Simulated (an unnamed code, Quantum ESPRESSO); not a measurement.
# H (I4/mmm): third-order response, part 3 of 3

Aim: Raman and infrared lines of H (I4/mmm).

Quantum ESPRESSO 8.0 development, patched; DFT LDA, scalar-relativistic, plane waves, PseudoDojo norm-conserving pseudopotentials.

So far. Step 5 (Linear response at Γ): The acoustic modes at Γ come out as far as 0.8 cm⁻¹ from zero, where they should vanish, a small numerical error; the Born charges miss their sum rule by 4.0e-5 e, which is good. Step 6 (Zone-centre analysis): The rule moves no optical mode by more than 0.1 cm⁻¹.

## 8. The same in the unnamed code

A second program on the same cell, potentials, cutoff and meshes tests the implementation of the phonon response, not its convergence. Its field response is summed in its own way. Its k mesh is centred on Γ.

This step: DFT LDA, scalar-relativistic, plane waves, PseudoDojo norm-conserving pseudopotentials (unnamed code).

File input.yaml:

```yaml
crystal:
  lattice:
    - [-1.405886566, 1.405886566, 1.928668408]
    - [1.405886566, -1.405886566, 1.928668408]
    - [1.405886566, 1.405886566, -1.928668408]
  atoms:
    - { symbol: H, position: [0.9001808384, 0.9001808384, 0.0] }
    - { symbol: H, position: [0.0998191616, 0.0998191616, 0.0] }
kpoints:
  mp_grid: { grid: [12, 12, 12] }
hamiltonian:
  xc: lda
  pseudopotentials: { kind: nc, accuracy: standard }
scf:
  occupations: { method: fixed }
output:
  eigenvalues: true
basis:
  ecutwfc: 1006.821
phonons:
  method: dfpt
  dielectric: true
  rigid_motions: translations
  raman: true
```

Run with:

```bash
$ dft run input.yaml --threads 4 --pin off --max-ram 8192MiB --backend cpu --events-out ev --progress --plain --runs-dir out
```

Log:

```text
Warning: basis.ecutwfc = 1006.821 eV is below the records' recommended 1006.821291 eV, and the density's cutoff is lower with it unless basis.ecutrho_ratio is high enough to keep the records' density cutoff: compare with a run at a higher cutoff
Engine: dft, aarch64-unknown-linux-gnu
Pseudopotentials: kind: nc
Pseudopotential: H, nc, valence charge 1, recommended cutoff 1006.821291 eV (normal), H.nc.paw (PseudoDojo's, or run here from an input of PseudoDojo's; its table is named by hamiltonian.pseudopotentials.accuracy)
Functional definition: SPW92
  exchange = slater_x
  correlation = pw_c
Crystal: 2 atoms, lattice volume = 15.248 Å³
Basis set: ecut = 1006.821 eV, 1097 PW (Γ), exchange–correlation on 60×60×60 points (8 copies of the dense FFT grid, shifted against one another)
Bands: 5, of which v1, the nominal top of the filled ones, is band 1 counted from 1 (0 counted from 0)
Symmetry: 16 space group operations
k-points: 476 of 1728 (irreducible under 2 space group operations, time reversal used)
Non-local potential: H, projectors of the file, l = 0: 2, l = 1: 1
Initial density: superposition of atomic densities (chi_scale 0.1, normalization cell)
Initial wavefunctions: pseudopotential atomic-orbital guess
Functional: x = slater, c = lda
SCF iter   1: F=—  HF=-31.559831 eV  |F-HF|=—  |Δ(HF+E_count)|=         —  Δρ=1.07e-1  dr2=1.25e0  ethr=3.10e-3  ⟨swp⟩=3.9  Hψ=19022  notcnv=0  defer=742
preconditioner: auto → none  [insulator: Δε(μ)=8.649 eV  Ē_g=19.748 eV  n_scr=0 (ndim 8)  ℏωp=13.4 eV  f_vac=0.000  ε∞_Penn≈1.5]
SCF iter   2: F=—  HF=-31.137217 eV  |F-HF|=—  |Δ(HF+E_count)|=   4.23e-1  Δρ=3.94e-2  dr2=1.75e-1  ethr=3.10e-3  ⟨swp⟩=3.2  Hψ=7717  notcnv=0  defer=940
SCF iter   3: F=—  HF=-31.067187 eV  |F-HF|=—  |Δ(HF+E_count)|=   7.00e-2  Δρ=1.20e-3  dr2=8.73e-5  ethr=3.10e-3  ⟨swp⟩=3.0  Hψ=4100  notcnv=0  defer=943
SCF iter   4: F=—  HF=-31.067181 eV  |F-HF|=—  |Δ(HF+E_count)|=   6.61e-6  Δρ=1.48e-4  dr2=2.84e-6  ethr=4.36e-6  ⟨swp⟩=2.8  Hψ=3653  notcnv=0  defer=949
SCF iter   5: F=—  HF=-31.067181 eV  |F-HF|=—  |Δ(HF+E_count)|=   6.20e-7  Δρ=1.04e-5  dr2=9.88e-9  ethr=1.42e-7  ⟨swp⟩=1.7  Hψ=2723  notcnv=0  defer=375
SCF iter   6: F=—  HF=-31.067181 eV  |F-HF|=—  |Δ(HF+E_count)|=   9.53e-8  Δρ=1.05e-6  dr2=6.67e-11  ethr=5.00e-12  ⟨swp⟩=7.5  Hψ=13563  notcnv=0
SCF iter   7: F=-31.067181 eV  HF=-31.067181 eV  |F-HF|=4.58e-13  |Δ(HF+E_count)|=  1.44e-11  Δρ=1.19e-7  dr2=1.55e-12  ethr=3.34e-12  ⟨swp⟩=3.6  Hψ=7164  notcnv=0
SCF 1 converged in 7 iterations: F = -31.067181 eV  dr2 = 1.55e-12
NSCF: frozen V_eff on 2 k-points
DFPT response loops at Γ: preconditioner auto → none (the input reference at scf.mixing.eps_inf says where Resta's filter doesn't serve); β = 0.50; Broyden in place of MSR1
── the response to a field inside a basis, on 12×12×12 k-points: an SCF that follows is theirs, and a resumed run solves both again ──
Bands: 2, of which v1, the nominal top of the filled ones, is band 1 counted from 1 (0 counted from 0)
k-points: 159 of 1728
Initial density: handed on by an earlier stage of this run
Initial wavefunctions: pseudopotential atomic-orbital guess (no wavefunctions were taken with the density)
Eigensolver: Dense (159 Hₖ)
SCF iter   1: F=—  HF=-31.067213 eV  |F-HF|=—  |Δ(HF+E_count)|=         —  Δρ=7.00e-5  dr2=7.57e-8  ethr=1.00e-1
preconditioner: auto → none  [insulator: Δε(μ)=7.325 eV  Ē_g=11.653 eV  n_scr=0 (ndim 8)  ℏωp=13.4 eV  f_vac=0.000  ε∞_Penn≈2.3]
SCF iter   2: F=—  HF=-31.067214 eV  |F-HF|=—  |Δ(HF+E_count)|=   1.04e-7  Δρ=3.52e-5  dr2=1.87e-8  ethr=3.79e-9
SCF iter   3: F=-31.067214 eV  HF=-31.067214 eV  |F-HF|=7.79e-12  |Δ(HF+E_count)|=   3.65e-8  Δρ=5.03e-7  dr2=5.28e-12  ethr=9.34e-10
SCF 1 converged in 3 iterations: F = -31.067214 eV  dr2 = 5.28e-12
DFPT response loops at Γ: mixed as the last ones told, above
DFPT response loops at Γ: mixed as the last ones told, above
DFPT response loops at Γ: mixed as the last ones told, above
SCF converged after 7 iterations
Free energy (F): -31.067181 eV
Harris-Foulkes:  -31.067181 eV  (|F-HF|=4.58e-13)
Internal energy: -31.067181 eV  (E = F + TS)
E sigma→0 (E₀):  -31.067181 eV
Fermi energy:    -6.115176 eV
--- Per-component energies (eV) ---
  E_band       = -15.703449
  E_kinetic    = 28.988753
  E_local      = -30.587043  (includes V_loc(G=0)·N_el)
  E_nonlocal   = -4.990072
  E_hartree    = 7.117343
  E_xc         = -17.879488
  E_vxc        = -23.349767  (∫ρ·V_xc dr)
  E_ewald      = -13.716673
  E_smearing   = -0.000000  (= −TS)
  E_closure    = -0.000000  (closes the sum)
  Σ components = -31.067181   (vs F -31.067181, Δ=0.00e0)
--- Band table (eV; the first three rows and the last of 476) ---
  k-point 0: bands = ["-10.9660", "10.5123", "13.0330", "21.3820", "21.3820"]
  k-point 1: bands = ["-10.7710", "9.9298", "12.4534", "19.8176", "20.8887"]
  k-point 2: bands = ["-10.2025", "8.6047", "11.2086", "17.7031", "18.5885"]
  k-point 475: bands = ["-6.1152", "1.5814", "9.5441", "12.3096", "12.3096"]
--- Phonons (Γ-DFPT): 2 representative perturbations + reference, on 476 of 1728 k-points (Σ response iterations 7) ---
  k mesh reduced under 2 symmetry operations, with k and −k counted as one. Each operation leaves every solved perturbation unchanged. A smaller set is not considered because the run solves the response to a homogeneous field
  ASR residual: 1.493e-5 → 0.000e0 eV/Å²; symmetrization residual: 7.775e-8 eV/Å²
  ASR residual per site (eV/Å²): 1.49e-5 1.49e-5
  Γ frequencies (cm⁻¹): 0.00 0.00 0.00 215.09 215.09 4071.85
  ε∞ (high-frequency dielectric tensor):
        1.877743     0.000000     0.000000
        0.000000     1.877743     0.000000
       -0.000000    -0.000000     2.288673
  ε⁰ (static dielectric tensor: ions relaxed, cell fixed):
        1.877743     0.000000     0.000000
       -0.000000     1.877743     0.000000
       -0.000000    -0.000000     2.288673
  ε⁰ − ε∞ (ionic part):
        0.000000    -0.000000     0.000000
       -0.000000     0.000000     0.000000
        0.000000     0.000000     0.000000
  softest optical mode at Γ: 215.09 cm⁻¹; the repairs (sum rule, projections) moved no ω² at Γ by more than (2.04 cm⁻¹)²
  Born effective charges Z* (e; rows j = field, columns β = displacement):
    site 0:
         0.00000    0.00000   -0.00000
         0.00000    0.00000    0.00000
         0.00000    0.00000    0.00000
    site 1:
         0.00000    0.00000    0.00000
         0.00000    0.00000   -0.00000
         0.00000    0.00000    0.00000
  Z* charge neutrality: 2.067e-6 e pre-enforcement
  k-mesh period / interband length: 33.2 Å / 0.93 Å = 35.66 at k = (0.0000, -0.5000, 0.0000), direct gap 8.732 eV — 14 or more, which is no proof of convergence
  Raman tensors (in the event stream and the table raman_tensors.tsv): an entry may err by 1.2e-3 Å², one of the second-order susceptibility by 4.9e-21 pm/V (basis, points and sum rule); their sum over the sites missed zero by 2.220e-16 Å² ahead of its enforcement
  optical modes at Γ without the LO–TO term, one row a degenerate level:
      ω (cm⁻¹)  modes    IR ((D/Å)²/amu)  static Raman (Å⁴/amu)  depolarisation
        215.09      2             0.0000                74.9783           0.750
       4071.85      1             0.0000               753.4647           0.041
  optical modes at Γ + LO–TO along q̂ = [1.0000, 0.0000, 0.0000]:
      ω (cm⁻¹)  modes    IR ((D/Å)²/amu)  static Raman (Å⁴/amu)  depolarisation
        215.09      2             0.0000                74.9783           0.750
       4071.85      1             0.0000               753.4647           0.041
  optical modes at Γ + LO–TO along q̂ = [0.0000, 1.0000, 0.0000]:
      ω (cm⁻¹)  modes    IR ((D/Å)²/amu)  static Raman (Å⁴/amu)  depolarisation
        215.09      2             0.0000                74.9783           0.750
       4071.85      1             0.0000               753.4647           0.041
  optical modes at Γ + LO–TO along q̂ = [0.0000, 0.0000, 1.0000]:
      ω (cm⁻¹)  modes    IR ((D/Å)²/amu)  static Raman (Å⁴/amu)  depolarisation
        215.09      2             0.0000                74.9783           0.750
       4071.85      1             0.0000               753.4647           0.041
```

It took 41 s on 4 threads of Arm Neoverse N1, shared host; peak memory 0.54 GiB; 2.1 min of CPU time.

Read from the output:

- sum-rule residual before enforcement: 1.49e-5 eV/Å²
- miss of the charge sum rule: 2.07e-6 e

Activity x (w_L - w)^4 (n + 1)/w, 532 nm, 300 K. Raman lines, with heights relative to the strongest:

| position (cm⁻¹) | label | Stokes intensity, strongest 100 |
| --- | --- | --- |
| 215 | Eg | 100 |
| 4072 | A1g | 13 |

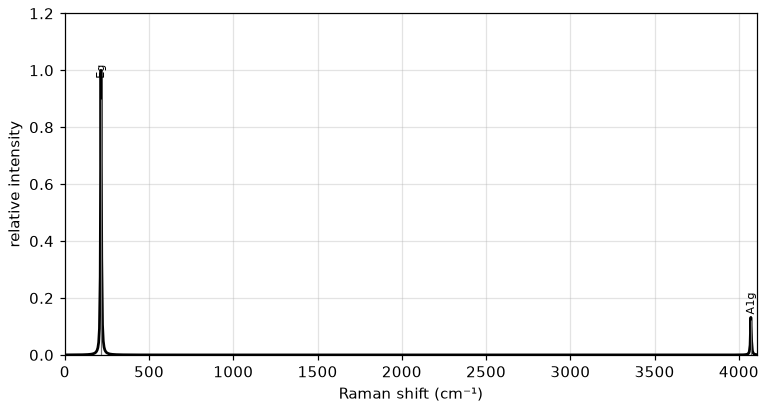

The Raman spectrum, broadened with Lorentzians of width 6 cm⁻¹; bars mark the lines.

## 9. Side by side: QE PseudoDojo and the unnamed code, PseudoDojo

Worked out from the results:

```yaml
root_mean_square_difference: 0.03 cm⁻¹
largest_difference: 0.03 cm⁻¹
```

Frequencies side by side, by row:

| q (reciprocal lattice) | mode | QE PseudoDojo (cm⁻¹) | unnamed code, PseudoDojo (cm⁻¹) |
| --- | --- | --- | --- |
| 0 0 0 | 1 | 0 | 0 |
| 0 0 0 | 2 | 0 | 0 |
| 0 0 0 | 3 | 0 | 0 |
| 0 0 0 | 4 | 215.1 | 215.1 |
| 0 0 0 | 5 | 215.1 | 215.1 |
| 0 0 0 | 6 | 4072 | 4072 |

The two runs side by side. Further quantities:

| quantity | QE PseudoDojo | unnamed code, PseudoDojo |
| --- | --- | --- |
| mean ε∞ | 2.015 | 2.015 |
| largest Born charge in size (e; the first before, the second after the charge sum rule) | 0 | 0 |
| summed IR intensity ((D/Å)²/amu) | 0 | 0 |
| summed Raman activity (Å⁴/amu) | 828.5 | 828.5 |

At the zone centre the largest difference (acoustic modes at Γ apart) is 7.4e-4 % of the highest mode.

## 10. What came out

```json
{
 "space group after relaxation": "I4/mmm",
 "volume per atom": "7.62 Å³",
 "gap on the k-mesh": "7.18 eV",
 "highest optical zone-centre mode (no LO-TO term)": "4072 cm⁻¹",
 "lowest optical zone-centre mode": "215.1 cm⁻¹",
 "mean high-frequency dielectric constant": "2.01",
 "imaginary optical modes at the zone centre (no q mesh in this session)": "none",
 "largest difference from the unnamed code, PseudoDojo": "0.03 cm⁻¹"
}
```

The largest Raman activity of H (I4/mmm) lies at 4072 cm⁻¹. At the LDA level the optical modes of H (I4/mmm) at the zone centre run from 215 to 4072 cm⁻¹. QE PseudoDojo and the unnamed code, PseudoDojo agree to 0.03 cm⁻¹ (7.4e-4 % of the highest mode compared) on all solved modes but the acoustic ones at Γ. These are harmonic frequencies at zero temperature: anharmonic shifts and linewidths and thermal expansion are left out. The build is a development version in which the Raman tensors of release 7.5 are mended; dynmat.x leaves out the electro-optic term of LO lines. The structure comes from a database and need not be the phase that is stable at ambient conditions.

[Host names and launcher messages were left out of these logs when they were recorded.]

[Logs are printed without paths, hosts, clocks, repeated set-up lines and the standing remarks that a program may print on its own settings, such as how far it seeks lower states.]

[Hosts, paths, dates, database ids (printed as entryN), source tags and the programs' standing remarks are cut or masked in the printed files.]
